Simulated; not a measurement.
# K2TiF6 (P-3m1): V_K, q = −1, part 2 of 2

How does the lattice of K2TiF6 (P-3m1) respond to V_K at charge −1, and which states lie at the filling edge? The model is a cell of 54 host atoms with 1 K taken out.

Plane-wave PAW DFT, PBEsol; relaxation and single points of a defect supercell at fixed charge in a uniform background.

So far: The structure; Relaxing the atoms, PBEsol.

## Step 3: Single point

Level of this step: plane-wave PAW DFT, PBEsol; single point of a charged defect supercell on the structure relaxed with PBEsol.

Defect states can disperse in a cell of this size, so the energy is taken again at a 2×2×2 shifted mesh, on the relaxed structure. This run also reports how far each state near the gap is spread.

The sampling is now a 2×2×2 shifted mesh.

Input file qm1.point/input.yaml:

```yaml
crystal:
  checkpoint: "../qm1.relax.run"
  host: checkpoint
total_charge: -1
basis:
  ecutwfc: 420
  xc_grid: 2
hamiltonian:
  xc: pbesol
kpoints:
  mp_grid: { grid: [2, 2, 2], shift: [0.5, 0.5, 0.5] }
scf:
  occupations: { method: fermi_dirac, width: 0.01 }
  max_iter: 100
output:
  forces: true
  eigenvalues: true
  charged_corrections:
    epsilon: [2.35, 2.35, 2.3]
    static_epsilon: [9.46, 9.46, 10.69]
    defect_position: [0.666667, 0.666667, 0.650094]
  eigenstates: { localisation: true }
  populations: true
  band_densities: [{ bands: [v1, v1] }, { bands: [c1, c1] }]
  write_density: true
  write_potential: true
  volumetric_format: npy
checkpoint:
  read: "../qm1.relax.run"
  write: "../qm1.point.run"
  compress: false
  write_wavefunctions: false
  write_every: 100000
```

On the command line:

```bash
$ dft run input.yaml --threads 4 --pin off --max-ram 7536MiB --backend cpu --events-out ev --progress --plain --runs-dir out
```

Numbers of over 12 decimals in the logs are rounded to 6 here.

Log:

```text
[...]
crystal.checkpoint: the structure is that of <dir>, a `relax` run, at its step 4: its result, under pbesol at a charge of -1 e; 53 atoms read, 0 with a starting moment; crystal.structure_sha256 for this input is
[...]
Crystal: 53 atoms, lattice volume = 785.695 Å³
Basis set: ecut = 420 eV, 15427 PW (Γ), exchange–correlation on 144×144×128 points (8 copies of the dense FFT grid, shifted against one another)
Bands: 265, of which v1, the nominal top of the filled ones, is band 212 counted from 1 (211 counted from 0)
Symmetry: 1 space group operations
[...]
k-points: 4 of 8 (time reversal used)
[...]
Stability of the state it starts from, as read at its close in the unpolarized treatment: not read negative (Ritz values of 1 − χ₀K, real part plus size of imaginary part, from 1.0 to 1.2, by its mixing steps under no symmetry)
[...]
iter 1 solved again at ethr=2.60e-8 eV; its pass at ethr=3.10e-3 eV (dr2=1.10e-4 eV) is discarded
[...]
SCF iter   4: F=-60403.554418 eV  HF=-60403.554418 eV  |F-HF|=8.62e-9  |Δ(HF+E_count)|=   7.11e-8  Δρ=1.93e-6  dr2=2.55e-8  ethr=2.36e-11  ⟨swp⟩=8.0  Hψ=5917  notcnv=0
SCF 1 converged in 4 iterations: F = -60403.554418 eV  dr2 = 2.55e-8
[...]
WARN: The input density's exchange-correlation potential varies sharply where the density is thin. Do not read a vacuum level from v_tot or v_xc, or from such a field of the output density. [...]
SCF converged after 4 iterations
Free energy (F): -60403.554418 eV
[...]
Internal energy: -60403.554418 eV  (E = F + TS)
E sigma→0 (E₀):  -60403.554418 eV
Fermi energy:    3.775059 eV
[...]
--- Forces (eV/Å), atoms counted from 1 ---
  atom   1  K     -0.00022702    -0.00007678    -0.00163120
  atom   2  K     -0.00100279     0.00059392    -0.00108020
  [... 12 atoms left out ...]
  atom  15  F      0.00200976    -0.00108997    -0.00155473
  [... 21 atoms left out ...]
  atom  37  F      0.00084296     0.00070497    -0.00196014
  [... 3 atoms left out ...]
  atom  41  F     -0.00069425    -0.00026042    -0.00084138
  [... 2 atoms left out ...]
  atom  44  F     -0.00039526    -0.00144386    -0.00200476
  [... 1 atom left out ...]
  atom  46  F      0.00202551     0.00059816     0.00265731
  atom  47  F     -0.00188697     0.00033867     0.00207669
  [... 1 atom left out ...]
  atom  49  F     -0.00170614     0.00138390     0.00122467
  atom  50  F      0.00060457    -0.00179700     0.00185412
  atom  51  F     -0.00189731    -0.00166981     0.00171323
  atom  52  F      0.00173529     0.00133426     0.00228506
  [... 1 atom left out ...]
  max |Σ_I F_I| component: 2.52e-5 eV/Å
[...]
F Makov-Payne    = n/a  (the rows are of the electrons' constant alone; dft place-levels tells what screens the charge)
[...]
--- Band table (eV) ---
[...]
[... further k-points left out ...]
--- Löwdin populations: 53 sites ---
  site symbol       q [e]
     0      K      8.1809
     1      K      8.1808
  [... 12 atoms left out ...]
    14      F      7.4830
  [... 21 atoms left out ...]
    36      F      7.4876
  [... 3 atoms left out ...]
    40      F      7.4874
  [... 2 atoms left out ...]
    43      F      7.4875
  [... 1 atom left out ...]
    45      F      7.4879
    46      F      7.4877
  [... 1 atom left out ...]
    48      F      7.4876
    49      F      7.4878
    50      F      7.4877
    51      F      7.4877
  [... 1 atom left out ...]
  spilling = 0.003029 (of n_electrons = 424.000000)
--- Band densities, each state counted as filled ---
  window                                       electrons  max residual (eV)  cut levels
  bands: [v1, v1]                               2.000000            7.7e-10           1
  bands: [c1, c1]                               2.000000             1.4e-4           0
```

It took 1.8 min on 4 threads of Arm Neoverse N1, shared host; peak memory 3.7 GiB; 7 min of CPU time.

Under PBEsol at a 2×2×2 shifted mesh the largest force component on this structure is 0.01 eV/Å.

States next to the filling edge at the first k-point, on the run's own zero (eigenstates.tsv). The participation number counts the atoms that a state is spread over, of 53; bands count from 0.

| spin | band | energy (eV) | occupation | participation | largest share on | share |
| --- | --- | --- | --- | --- | --- | --- |
| both | 206 | 1.183 | 2.00 | 24.6 | F21 | 0.06 |
| both | 207 | 1.210 | 2.00 | 25.3 | F19 | 0.07 |
| both | 208 | 1.218 | 2.00 | 26.4 | F27 | 0.06 |
| both | 209 | 1.257 | 2.00 | 19.8 | F16 | 0.11 |
| both | 210 | 1.274 | 2.00 | 20.3 | F45 | 0.10 |
| both | 211 | 1.275 | 2.00 | 19.7 | F12 | 0.08 |
| both | 212 | 6.281 | 0.00 | 5.4 | Ti7 | 0.29 |
| both | 213 | 6.285 | 0.00 | 5.3 | Ti8 | 0.26 |
| both | 214 | 6.290 | 0.00 | 5.2 | Ti8 | 0.28 |
| both | 215 | 6.316 | 0.00 | 9.7 | Ti7 | 0.15 |
| both | 216 | 6.325 | 0.00 | 8.0 | Ti34 | 0.20 |

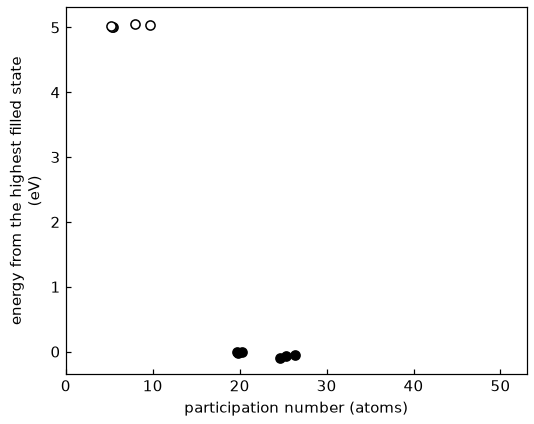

States next to the filling edge at the first k-point: energy against spread. Filled marks are occupied, open marks empty.

Under PBEsol at the first k-point of a 2×2×2 shifted mesh, the highest filled state is spread over 20 of 53 atoms, and the lowest empty one, 5.01 eV above it, is spread over 5 of 53 atoms.

Löwdin populations of the atoms near the centre, and their excess over far atoms of the same element, which can also hold differences between inequivalent host sites (the log counts sites from 0):

| atom | distance from the centre (Å) | electrons | excess |
| --- | --- | --- | --- |
| F37 | 2.88 | 7.488 | -0.017 |
| F44 | 2.88 | 7.488 | -0.017 |
| F41 | 2.89 | 7.487 | -0.017 |
| F52 | 2.98 | 7.488 | -0.017 |
| F49 | 2.98 | 7.488 | -0.017 |
| F46 | 2.98 | 7.488 | -0.016 |
| F50 | 2.98 | 7.488 | -0.016 |
| F47 | 2.98 | 7.488 | -0.017 |

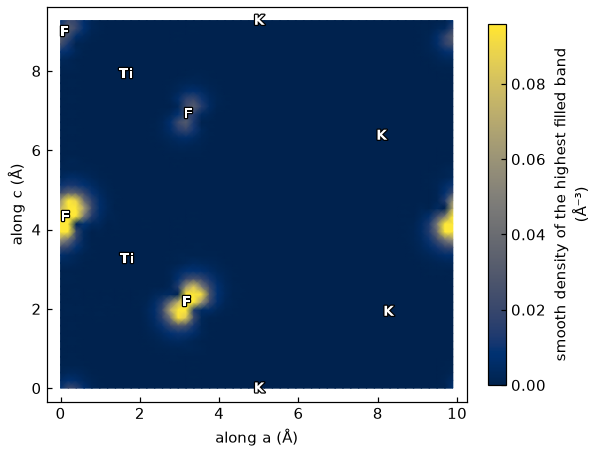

Smooth density of the highest filled band in the ac plane at fractional y = 0.667, through the centre, with atoms of K and Ti and F within 0.45 Å of it.

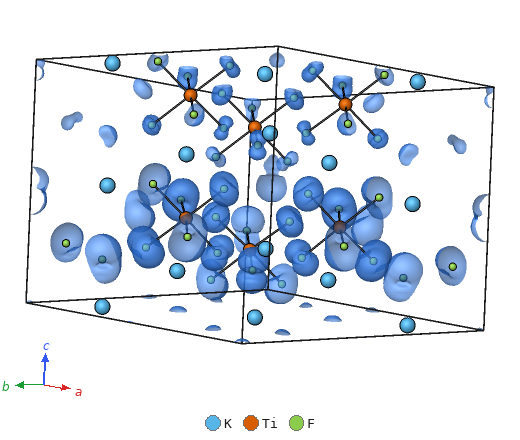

Surface of smooth density of the highest filled band = 0.014 Å⁻³, which holds about 70 % of the integral of its size.

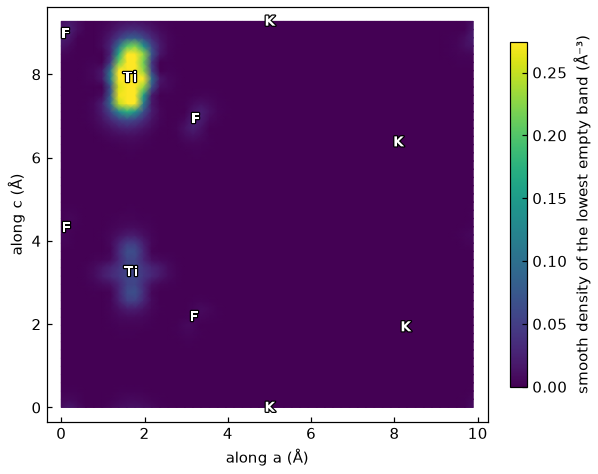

Smooth density of the lowest empty band in the ac plane at fractional y = 0.667, through the centre, with atoms of K and Ti and F within 0.45 Å of it.

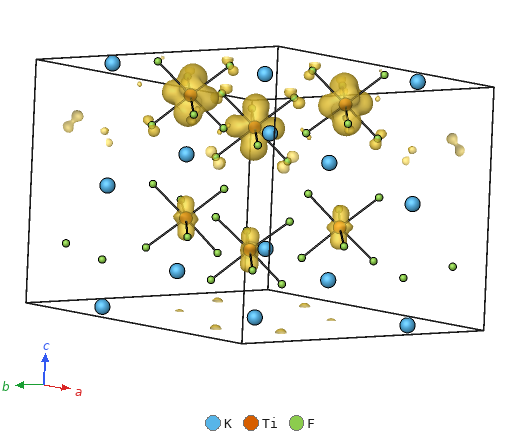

Surface of smooth density of the lowest empty band = 0.029 Å⁻³, which holds about 70 % of the integral of its size.

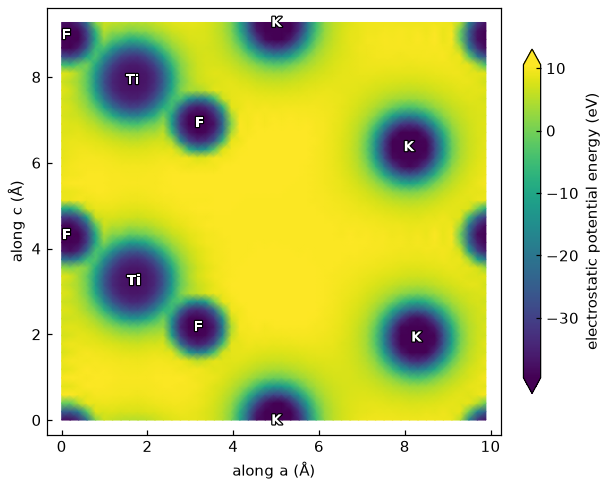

Electrostatic potential energy in the ac plane at fractional y = 0.667, through the centre, with atoms of K and Ti and F within 0.45 Å of it. With pseudopotentials it is smooth inside the atoms' cores, unlike the true potential.

From the caveats of place-levels on the PBEsol run of this state at a 2×2×2 shifted mesh, each cut to its opening words:

- charge −1: it parts from the run at its places by a charge that spreads by about 3.5 Å along one vector (1.5 Å or more is wide), by its potential at epsilon [2.35, 2.35, [...]
- charge −1: its displacements don't fall off away from the defect: farther atoms stand 0.063 Å off the host's places

## Step 4: What came out

```yaml
charge: −1
total_moment: none, the run has no spin polarisation
energy_gained_in_the_first_finished_relaxation_of_this_state_as_set_up: 0.78 eV, from the randomly displaced start
largest_displacement_from_the_ideal_sites: 0.26 Å
atoms_nearest_to_the_centre: F 2.88, F 2.88, F 2.89, F 2.98, F 2.98, F 2.98, F 2.98, F 2.98, F 2.99 Å
highest_filled_state_at_the_first_k_point: spread over 20 of 53 atoms
lowest_empty_state_at_the_first_k_point: 5.01 eV above it, spread over 5 of 53 atoms
```

At charge −1 the cell relaxes by 0.78 eV from its start (a figure that depends in part on that start) in its first finished relaxation; after the last one (PBEsol) atoms stand up to 0.26 Å from the ideal sites; at the first k-point the highest filled state is spread over 20 of 53 atoms and the lowest empty one lies 5.01 eV above it. place-levels (PBEsol) holds charge −1 at 0 μB, and puts (0/−1) at 0.17 eV above the valence top, with a gap of 5.01 eV. The energy fell by 0.776 eV from the randomly displaced start; against the sites as typed, K30 ends farthest off, by 0.26 Å. Against a neutral run at the same places, place-levels reads the difference in charge as wide (3.52 Å where it is widest against the cell, wide from 1.48 Å); the carrier so read can be that of either run. Limits: PBEsol makes the gap too small and tends to spread out bound carriers.

[Logs are printed without paths, hosts, clocks, repeated set-up lines and the standing remarks that a program may print on its own settings, such as how far it seeks lower states.]

[Hosts, paths, dates, database ids (printed as entryN), source tags and the programs' standing remarks are cut or masked in the printed files.]

[A defect's name tells the site on which it was built; relaxed atoms can leave that site.]

[For some hosts the program warned that the k-mesh of the response run may be too coarse for force constants and the static dielectric constant; such warnings are not shown here.]
